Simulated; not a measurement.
System: GdAlGa, space group P-6m2 (No. 187), 3 atoms in the cell, GdAlGa type.

```cif
data_structure
_symmetry_space_group_name_H-M 'P-6m2'
_symmetry_Int_Tables_number 187
_cell_length_a 4.3687
_cell_length_b 4.3687
_cell_length_c 3.8538
_cell_angle_alpha 90.000
_cell_angle_beta 90.000
_cell_angle_gamma 120.000
_cell_volume 63.70
loop_
_atom_site_label
_atom_site_type_symbol
_atom_site_symmetry_multiplicity
_atom_site_Wyckoff_symbol
_atom_site_fract_x
_atom_site_fract_y
_atom_site_fract_z
_atom_site_occupancy
Al1 Al 1 b 0.00000 0.00000 0.50000 1
Ga1 Ga 1 d 0.33333 0.66667 0.50000 1
Gd1 Gd 1 e 0.66667 0.33333 0.00000 1
```

DFT PBEsol+U by linear response, scalar-relativistic, plane waves, PAW, spin-polarised, 6×6×6 k mesh, 420 eV cutoff, Gaussian smearing of 0.05 eV.

What does the calculation give for the electronic structure?

It is a metal. The density of states at the Fermi level is about 1.6 per eV and cell (mean within 0.25 eV), or 0.54 per atom. By projected weight, the states within 0.3 eV of the Fermi level are Gd 5d (60 %), Ga 4p (20 %) and Al 3p (15 %). At the Fermi level spin up gives about 0.82 and spin down about 0.8 states per eV, a polarisation (up − down)/(up + down) of about 0.0. The two spin channels differ: the cell has a net moment of 7.2 μB, with spin up in the majority.

Spin-orbit coupling is left out, which matters for Gd.

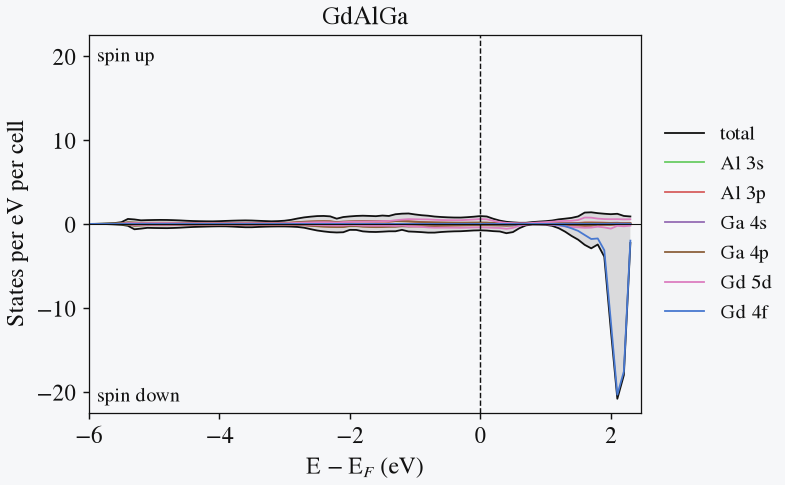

Density of states. Energies are counted from the Fermi level. The partial curves are projected on Löwdin-orthogonalised atomic shells. Spin-down states are drawn negative.

Time and hardware: the run behind this (3 atoms in its input) took 24 s (wall time) on 4 threads of AMD EPYC 7R43 (Zen 3), with a peak memory of 0.77 GiB. The command was `dft run input.yaml --threads 4 --pin off --max-ram 6144MiB --backend cpu --events-out ev --progress --plain --runs-dir out`. The host was shared, so the time is rough. The program was a development build.
